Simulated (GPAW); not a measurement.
Two runs on WS2 (Tungstenite).

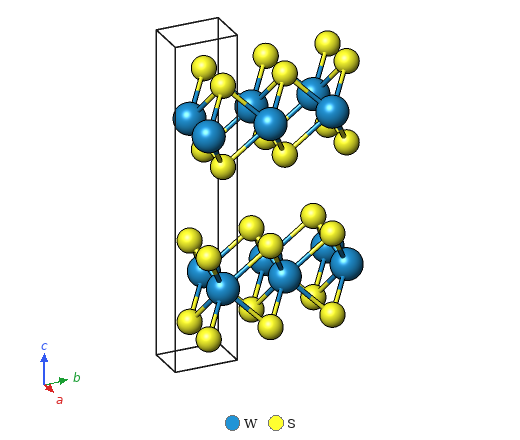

The structure (tungsten blue, sulfur yellow). 2×3×1 cells are drawn.

The database entry behind the starting cell differs from later determinations by our own check (an axis about 1.4 % long against later determinations), so it need not match the best structure at ambient conditions.

The structure is hexagonal, space group P6_3/mmc (No. 194). The conventional cell has a = 3.180 Å, b = 3.180 Å, c = 12.500 Å, α = 90.00°, β = 90.00°, γ = 120.00°. Nearest to W lie 6 S at 2.41 Å. S has 3 W at 2.41 Å nearest. Farther neighbours and most contacts between anions are not listed.

```xyz
6
Lattice="3.1800 0.0000 0.0000 -1.5900 2.7540 0.0000 0.0000 0.0000 12.5000" Properties=species:S:1:pos:R:3 pbc="T T T"
W     0.0000    1.8360    3.1250
W     1.5900    0.9180    9.3750
S     0.0000    1.8360    7.8125
S     1.5900    0.9180    1.5625
S     0.0000    1.8360   10.9375
S     1.5900    0.9180    4.6875
```

The cell and positions come from the Crystallography Open Database and are kept as given unless a step says otherwise. Spin-orbit coupling is left out unless a run names it.

The first (GPAW, G0W0 on LDA, PAW, 6×6×2 mesh, 248 bands, screening to 100 eV, Godby-Needs plasmon pole) moved the gap on the mesh from 0.97 eV to 1.39 eV.

Question: What gap does the second give (GPAW, G0W0 with rALDA vertex on LDA, PAW, 6×6×2 mesh, 115 bands, screening to 60 eV, Godby-Needs plasmon pole)?

1.38 eV, that is −0.02 eV from the first. 

These stock PAW sets were not made for GW; the filled d or f shell of W lies in the frozen core, which bears on start and correction.

In the G0W0 with rALDA vertex run levels were corrected at 3 k points alone, so a gap called «on the mesh» is the least over those, and an edge elsewhere would be missed.

Measured cost of this study's runs, whether or not they are used above (GPAW, LDA, WS2, 6 atoms, k-mesh 6×6×2, cutoff 450 eV), all on 4 MPI ranks of Intel Xeon 6975P-C (Granite Rapids), shared host:

| run | bands | screening cutoff | frequencies | wall time |
| --- | --- | --- | --- | --- |
| states at fixed density | 258 | – | – | 36 s |
| GW | 248 | 100 eV | plasmon pole | 21 min |
| GW | 115 | 60 eV | plasmon pole | 4.5 min |

Each time is that of one step. Some steps read the files of earlier runs, which need not all be listed here.

[Paths, hosts, dates, memory and timing lines, banners, echoed tables and standing remarks are left out of the program output.]

[Logs are printed without paths, hosts, clocks, repeated set-up lines and the standing remarks that a program may print on its own settings, such as how far it seeks lower states.]

[Runs of the session that timed out or met a known fault of the program may be left out.]

[Hosts, paths, dates, database ids (printed as entryN), source tags and the programs' standing remarks are cut or masked in the printed files.]
